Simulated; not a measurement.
# Diffusion barrier of Si in Si, part 2 of 4

How high is the barrier in Si when Si trades places with a neighbouring Si vacancy? Supercell of 16 sites; relaxed ends, then a climbing-image band.

DFT LDA, scalar-relativistic, plane waves, PAW. Earlier steps stand in the parts before.

**5. Relaxing the first end**

The supercell's rows are 0 -2 2; 0 0 2; -2 0 2 in vectors of the relaxed cell. Atom 1 is the Si that will move.

Input file input.yaml:

```yaml
crystal:
  lattice:
    - [0.0, 5.4019422852, -5.4019422852]
    - [5.4019422852, 5.4019422852, 0.0]
    - [5.4019422852, 0.0, -5.4019422852]
  atoms:
    - { symbol: Si, position: [0.125, 0.125, 0.125] }
    - { symbol: Si, position: [0.125, 0.625, 0.125] }
    - { symbol: Si, position: [0.625, 0.125, 0.125] }
    - { symbol: Si, position: [0.625, 0.625, 0.125] }
    - { symbol: Si, position: [0.125, 0.125, 0.625] }
    - { symbol: Si, position: [0.125, 0.625, 0.625] }
    - { symbol: Si, position: [0.625, 0.125, 0.625] }
    - { symbol: Si, position: [0.625, 0.625, 0.625] }
    - { symbol: Si, position: [0.25, 0.75, 0.25] }
    - { symbol: Si, position: [0.25, 0.25, 0.25] }
    - { symbol: Si, position: [0.75, 0.75, 0.25] }
    - { symbol: Si, position: [0.25, 0.75, 0.75] }
    - { symbol: Si, position: [0.25, 0.25, 0.75] }
    - { symbol: Si, position: [0.75, 0.75, 0.75] }
    - { symbol: Si, position: [0.75, 0.25, 0.75] }
basis:
  ecutwfc: 420
  xc_grid: 2
kpoints:
  mp_grid: { grid: [3, 3, 3], shift: [0.0, 0.0, 0.0] }
hamiltonian:
  xc: lda
scf:
  occupations: { method: gaussian, width: 0.02 }
output:
  forces: true
  stress: false
  eigenvalues: true
  write_density: true
  write_potential: true
  elf: true
  volumetric_format: npy
relax:
  adjacent_minimum: "off"
  f_tol: 0.02
  max_steps: 60
```

Run with:

```sh
$ dft run input.yaml --threads 4 --pin off --max-ram 10240MiB --backend cpu --events-out ev --progress --plain --runs-dir out
```

Standard output:

```text
Warning: RAYON_NUM_THREADS=4 ignored (pool sized by the plan → 4); use --threads N
Engine: dft, aarch64-unknown-linux-gnu
Pseudopotentials: kind: paw
Pseudopotential: Si, paw, valence charge 4, recommended cutoff 420 eV (normal), Si.paw
Functional definition: SPW92
  exchange = slater_x
  correlation = pw_c
Crystal: 15 atoms, lattice volume = 315.268 Å³
Basis set: ecut = 420 eV, 6183 PW (Γ), exchange–correlation on 108×108×108 points (8 copies of the dense FFT grid, shifted against one another)
Bands: 45, of which v1, the nominal top of the filled ones, is band 30 counted from 1 (29 counted from 0)
Symmetry: 24 space group operations
Space group: F-43m (ITA 216), of the structure as read, at distance tolerance 6.8e-5 Å
k-points: 4 of 27 (time reversal used)
Non-local potential: Si, projectors of the file, l = 0: 2, l = 1: 2, l = 2: 2
PAW form: soft (Blöchl's): semilocal exchange-correlation on the pseudo side does not see the compensation charge
PAW frozen core: Si, regenerated for the run's functional, and the local potential with it (the file was generated under x = pbe(κ = 0.804, μ = 0.2195149727645171), c = pbe(β = 0.06672455060314922))
PAW one-centre angular grid: Si, 110 points (default); XC on 64 Gauss nodes
Initial density: superposition of atomic densities (neutral atoms: chi_scale 0, normalization atom), corrected by the library's trained network
Initial wavefunctions: pseudopotential atomic-orbital guess
Functional: x = slater, c = lda
SCF iter   1: F=—  HF=-9126.504372 eV  |F-HF|=—  |Δ(HF+E_count)|=         —  Δρ=4.08e-3  dr2=7.09e-2  ethr=1.77e-3  ⟨swp⟩=7.0  Hψ=886  notcnv=0  defer=10
preconditioner: auto → Resta (q_TF=auto, 2.069 Å⁻¹)  ε∞=5.6  [insulator: Δε(μ)=0.351 eV  Ē_g=7.583 eV  σ=0.020 eV  W_gap=0.92  n_scr=58 (ndim 8)  ℏωp=16.2 eV  f_vac=0.000  D(μ)=9.64/eV (n_scr^D=64)  ε∞_Penn≈5.6]
SCF iter   2: F=—  HF=-9126.490863 eV  |F-HF|=—  |Δ(HF+E_count)|=   1.35e-2  Δρ=2.29e-3  dr2=2.35e-2  ethr=1.18e-4  ⟨swp⟩=1.8  Hψ=216  notcnv=0  defer=22
SCF iter   3: F=—  HF=-9126.484272 eV  |F-HF|=—  |Δ(HF+E_count)|=   6.59e-3  Δρ=2.94e-4  dr2=3.83e-4  ethr=3.91e-5  ⟨swp⟩=3.0  Hψ=264  notcnv=0  defer=36
SCF iter   4: F=—  HF=-9126.484184 eV  |F-HF|=—  |Δ(HF+E_count)|=   8.77e-5  Δρ=6.90e-5  dr2=3.96e-5  ethr=6.39e-7  ⟨swp⟩=3.0  Hψ=263  notcnv=0  defer=36
iter 5 did not close the SCF: its close was put off for the readings that it lacked (scf_convergence_deferred on its scf_iter line)
SCF iter   5: F=-9126.484179 eV  HF=-9126.484179 eV  |F-HF|=2.89e-7  |Δ(HF+E_count)|=   4.54e-6  Δρ=1.76e-5  dr2=1.29e-6  ethr=6.60e-8  ⟨swp⟩=2.5  Hψ=236  notcnv=0  defer=36
SCF iter   6: F=-9126.484179 eV  HF=-9126.484179 eV  |F-HF|=1.42e-8  |Δ(HF+E_count)|=   1.93e-9  Δρ=2.95e-6  dr2=4.41e-8  ethr=2.15e-9  ⟨swp⟩=15.2  Hψ=1441  notcnv=0
SCF 1 converged in 6 iterations: F = -9126.484179 eV  dr2 = 4.41e-8
relax step   1: F+E_penalty+E_count = -9126.48417943 eV  Δ(F+E_penalty+E_count) = +0.000e0 eV  max|allowed force component| = 1.124e-1 eV/Å  Δτ_max = 0.0000 Å  (6 SCF iters, dr2 threshold 1.00e-5 eV, accepted)
Initial density: handed on by an earlier stage of this run
Initial wavefunctions: those handed on with the density
iter 1 solved again at ethr=7.63e-6 eV; its pass at ethr=3.10e-3 eV (dr2=4.58e-3 eV) is discarded
SCF iter   1: F=—  HF=-9126.500050 eV  |F-HF|=—  |Δ(HF+E_count)|=         —  Δρ=9.09e-4  dr2=5.90e-3  ethr=7.63e-6  ⟨swp⟩=3.0  Hψ=597  notcnv=0  defer=40
preconditioner: auto → Resta (q_TF=auto, 2.069 Å⁻¹)  ε∞=5.6  [insulator: Δε(μ)=0.350 eV  Ē_g=7.568 eV  σ=0.020 eV  W_gap=0.92  n_scr=58 (ndim 8)  ℏωp=16.2 eV  f_vac=0.000  D(μ)=9.64/eV (n_scr^D=64)  ε∞_Penn≈5.6]
SCF iter   2: F=—  HF=-9126.498774 eV  |F-HF|=—  |Δ(HF+E_count)|=   1.28e-3  Δρ=4.54e-4  dr2=1.08e-3  ethr=7.63e-6  ⟨swp⟩=2.0  Hψ=200  notcnv=0  defer=40
SCF iter   3: F=—  HF=-9126.498463 eV  |F-HF|=—  |Δ(HF+E_count)|=   3.11e-4  Δρ=9.90e-5  dr2=6.15e-5  ethr=1.80e-6  ⟨swp⟩=2.0  Hψ=210  notcnv=0  defer=40
SCF iter   4: F=—  HF=-9126.498438 eV  |F-HF|=—  |Δ(HF+E_count)|=   2.53e-5  Δρ=2.05e-5  dr2=2.82e-6  ethr=1.02e-7  ⟨swp⟩=2.0  Hψ=232  notcnv=0  defer=40
SCF iter   5: F=-9126.498438 eV  HF=-9126.498438 eV  |F-HF|=3.29e-8  |Δ(HF+E_count)|=   3.29e-7  Δρ=4.63e-6  dr2=1.14e-7  ethr=1.32e-9  ⟨swp⟩=17.0  Hψ=1552  notcnv=0
SCF 2 converged in 5 iterations: F = -9126.498438 eV  dr2 = 1.14e-7
relax step   2: F+E_penalty+E_count = -9126.49843771 eV  Δ(F+E_penalty+E_count) = -1.426e-2 eV  max|allowed force component| = 4.460e-2 eV/Å  Δτ_max = 0.0297 Å  (5 SCF iters, dr2 threshold 7.90e-7 eV, accepted)
SCF iter   1: F=—  HF=-9126.500237 eV  |F-HF|=—  |Δ(HF+E_count)|=         —  Δρ=4.36e-4  dr2=1.59e-3  ethr=1.29e-5  ⟨swp⟩=3.0  Hψ=434  notcnv=0  defer=40
preconditioner: auto → Resta (q_TF=auto, 2.069 Å⁻¹)  ε∞=5.6  [insulator: Δε(μ)=0.349 eV  Ē_g=7.563 eV  σ=0.020 eV  W_gap=0.92  n_scr=58 (ndim 8)  ℏωp=16.2 eV  f_vac=0.000  D(μ)=9.64/eV (n_scr^D=64)  ε∞_Penn≈5.6]
SCF iter   2: F=—  HF=-9126.499892 eV  |F-HF|=—  |Δ(HF+E_count)|=   3.44e-4  Δρ=1.85e-4  dr2=1.74e-4  ethr=2.65e-6  ⟨swp⟩=1.8  Hψ=245  notcnv=0  defer=40
SCF iter   3: F=—  HF=-9126.499867 eV  |F-HF|=—  |Δ(HF+E_count)|=   2.54e-5  Δρ=4.61e-5  dr2=8.53e-6  ethr=2.90e-7  ⟨swp⟩=2.0  Hψ=224  notcnv=0  defer=40
SCF iter   4: F=—  HF=-9126.499816 eV  |F-HF|=—  |Δ(HF+E_count)|=   5.09e-5  Δρ=5.88e-6  dr2=2.02e-7  ethr=1.42e-8  ⟨swp⟩=2.0  Hψ=219  notcnv=0  defer=40
SCF iter   5: F=-9126.499816 eV  HF=-9126.499816 eV  |F-HF|=1.01e-9  |Δ(HF+E_count)|=   1.15e-8  Δρ=1.97e-6  dr2=1.56e-8  ethr=1.67e-10  ⟨swp⟩=15.2  Hψ=1352  notcnv=0
SCF 3 converged in 5 iterations: F = -9126.499816 eV  dr2 = 1.56e-8
relax step   3: F+E_penalty+E_count = -9126.49981575 eV  Δ(F+E_penalty+E_count) = -1.378e-3 eV  max|allowed force component| = 8.175e-3 eV/Å  Δτ_max = 0.0101 Å  (5 SCF iters, accepted)
SCF converged after 5 iterations
Free energy (F): -9126.499816 eV
Harris-Foulkes:  -9126.499816 eV  (|F-HF|=1.01e-9)
Internal energy: -9126.497888 eV  (E = F + TS)
E sigma→0 (E₀):  -9126.498852 eV
Entropy (-TS):   -0.001927 eV (-0.128 meV/atom)
Fermi energy:    5.623608 eV
--- Per-component energies (eV) ---
  E_band       = 34.003408
  E_kinetic    = 599.210548
  E_local      = -494.810532  (includes V_loc(G=0)·N_el)
  E_nonlocal   = 405.532326
  E_hartree    = 133.887544
  E_xc         = -818.276328
  E_vxc        = -701.815934  (∫ρ·V_xc dr)
  E_paw        = -7290.788287  (= ΣΔE_a)
  E_vpaw       = -41.887844  (= ΣTr[D̂ρ^β])
  E_aug_tail   = 0.000086  (compensation charges beyond the density's cutoff)
  E_ewald      = -1662.518207
  E_core_change = 1.264961  (= ΣΔE_core)
  E_smearing   = -0.001927  (= −TS)
  E_closure    = 0.000000  (closes the sum)
  Σ components = -9126.499816   (vs F -9126.499816, Δ=0.00e0)
--- Forces (eV/Å), atoms counted from 1 ---
  atom   1  Si    -0.00041747     0.00041747    -0.00041747
  atom   2  Si    -0.00269312     0.00269312     0.00269312
  atom   3  Si    -0.00041747    -0.00041747     0.00041747
  atom   4  Si     0.00041747     0.00041747     0.00041747
  atom   5  Si    -0.00269312    -0.00269312    -0.00269312
  atom   6  Si     0.00269312     0.00269312    -0.00269312
  atom   7  Si     0.00041747    -0.00041747    -0.00041747
  atom   8  Si     0.00269312    -0.00269312     0.00269312
  atom   9  Si    -0.00000000     0.00817488     0.00000000
  atom  10  Si    -0.00817488    -0.00000000     0.00000000
  atom  11  Si    -0.00000000    -0.00000000     0.00817488
  atom  12  Si    -0.00000000    -0.00000000     0.00000000
  atom  13  Si    -0.00000000    -0.00000000    -0.00817488
  atom  14  Si     0.00817488    -0.00000000    -0.00000000
  atom  15  Si    -0.00000000    -0.00817488     0.00000000
  max |Σ_I F_I| component: 4.21e-16 eV/Å
--- Band table (eV) ---
  k-point 0: bands = ["-6.2826", "-4.0611", "-4.0611", "-4.0611", "-3.4651", "-2.2782", "-2.2782", "-2.1301", "-2.1301", "-2.1301", "-1.6799", "-1.1884", "-1.1884", "-1.1884", "1.9572", "2.6997", "2.6997", "2.6997", "3.1508", "3.1508", "3.1508", "4.3746", "4.3746", "4.3746", "4.4335", "4.4335", "5.1397", "5.1397", "5.1397", "6.3509", "6.3509", "6.3509", "6.3592", "6.3592", "6.4083", "7.1198", "7.1198", "7.1198", "7.2312", "7.2312", "7.2312", "8.3085", "8.3800", "8.3800", "8.3800"]
  k-point 1: bands = ["-5.9389", "-4.9033", "-3.8993", "-3.8993", "-3.6382", "-3.2835", "-3.2835", "-2.2622", "-1.0461", "-1.0461", "-1.0345", "-0.7056", "-0.7056", "0.1818", "1.8511", "1.9903", "1.9903", "2.8054", "2.8283", "2.8283", "3.0004", "3.1183", "3.2964", "3.2964", "3.7887", "4.2012", "4.2012", "4.8824", "4.8824", "5.2400", "6.6049", "6.6049", "6.7758", "6.7963", "6.7963", "7.4686", "7.7822", "7.7822", "7.8071", "8.4082", "8.4082", "8.5478", "8.9824", "8.9824", "9.7300"]
  k-point 2: bands = ["-5.8178", "-4.4977", "-4.2821", "-4.2735", "-4.2735", "-3.4135", "-2.1582", "-1.9824", "-1.9824", "-1.1874", "-0.3066", "-0.2804", "-0.2804", "0.3224", "1.9177", "1.9694", "2.0493", "2.0493", "2.4894", "2.6911", "2.6911", "2.9678", "3.2146", "3.4040", "3.4040", "4.2993", "4.3257", "4.3560", "4.3560", "5.2931", "6.3275", "6.3275", "6.4631", "7.3761", "7.6424", "8.0235", "8.0235", "8.3874", "8.3890", "8.4931", "8.4931", "8.9767", "9.1437", "9.7385", "9.7385"]
  k-point 3: bands = ["-5.4120", "-5.0986", "-4.8309", "-4.0872", "-3.7847", "-3.0904", "-3.0332", "-2.2613", "-1.1537", "-1.0614", "-0.5785", "0.0853", "0.6866", "1.1151", "1.2745", "1.5695", "1.6681", "1.9953", "2.1286", "2.5932", "2.9224", "2.9589", "3.2066", "3.2941", "3.3988", "3.5654", "3.8710", "3.9145", "4.5556", "4.7822", "5.6432", "6.4570", "7.1882", "7.6474", "7.9846", "8.4920", "8.6080", "9.0266", "9.0267", "9.1038", "9.1454", "9.2935", "9.3375", "9.5727", "9.6886"]
--- Relaxed structure (3 steps of the walk, 3 accepted, 0 SCFs on fresh bases) ---
  F+E_penalty+E_count = -9126.49981575 eV   max|allowed force component| = 8.175e-3 eV/Å
  atoms:
    - { symbol: Si, position: [0.11862147485129226, 0.12712617504956925, 0.12712617504956925] }
    - { symbol: Si, position: [0.12493104873638963, 0.6249310487363896, 0.1252068537908311] }
    - { symbol: Si, position: [0.6271261750495692, 0.12712617504956925, 0.12712617504956925] }
    - { symbol: Si, position: [0.6271261750495694, 0.6186214748512923, 0.1271261750495692] }
    - { symbol: Si, position: [0.12493104873638963, 0.12520685379083107, 0.6249310487363896] }
    - { symbol: Si, position: [0.1249310487363895, 0.6249310487363897, 0.6249310487363897] }
    - { symbol: Si, position: [0.6271261750495694, 0.12712617504956925, 0.6186214748512922] }
    - { symbol: Si, position: [0.6252068537908311, 0.6249310487363896, 0.6249310487363897] }
    - { symbol: Si, position: [0.24987099992118905, 0.749870999921189, 0.25012900007881095] }
    - { symbol: Si, position: [0.2498709999211891, 0.2501290000788109, 0.2501290000788109] }
    - { symbol: Si, position: [0.7501290000788109, 0.7498709999211891, 0.2501290000788109] }
    - { symbol: Si, position: [0.25, 0.75, 0.75] }
    - { symbol: Si, position: [0.24987099992118905, 0.25012900007881095, 0.749870999921189] }
    - { symbol: Si, position: [0.750129000078811, 0.749870999921189, 0.749870999921189] }
    - { symbol: Si, position: [0.7501290000788109, 0.250129000078811, 0.7498709999211891] }
```

Wall time 4.4 s (4 threads of Arm Neoverse V2, shared host); peak memory 0.54 GiB.

Step by step:

```csv
step,energy from step 1 (eV/cell),largest force component (eV/Å)
1,0.0000,0.1124
2,-0.0143,0.0446
3,-0.0156,0.0082
```

Step 1 is the start.

The largest move, 0.04 Å, is shared by several atoms, Si7 among them.

The maps below use the cell's axes, with the origin moved to put the defect at the centre.

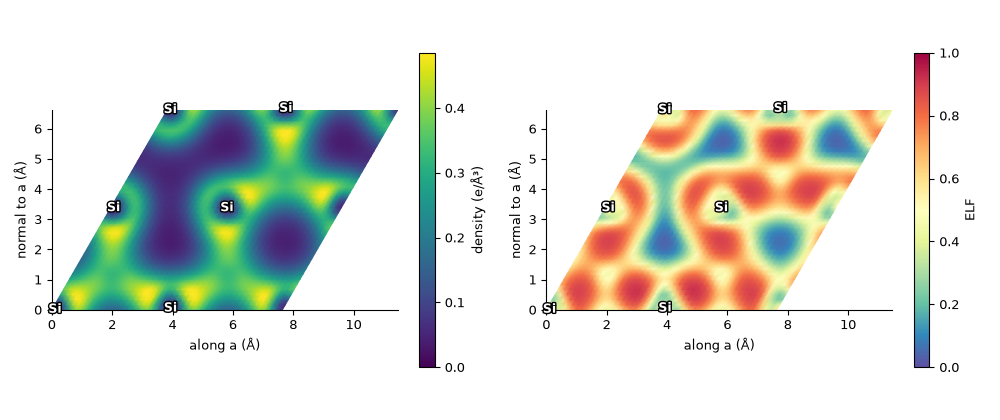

Density (left) and ELF (right) in a lattice plane of the grid's cell (edges 7.64 and 7.64 Å, at 0.510 of the third edge), which holds Si. Only atoms in the plane are labelled. Both are smooth fields of the valence electrons: close to the nuclei they are not physical.

Outside the cores ELF peaks at 0.96 on the Si–Si line, 1.2 Å from Si; 0.87 beside Si, off the lines to its neighbours, 1.0 Å from Si.

(Part 2 of 4 ends here.)
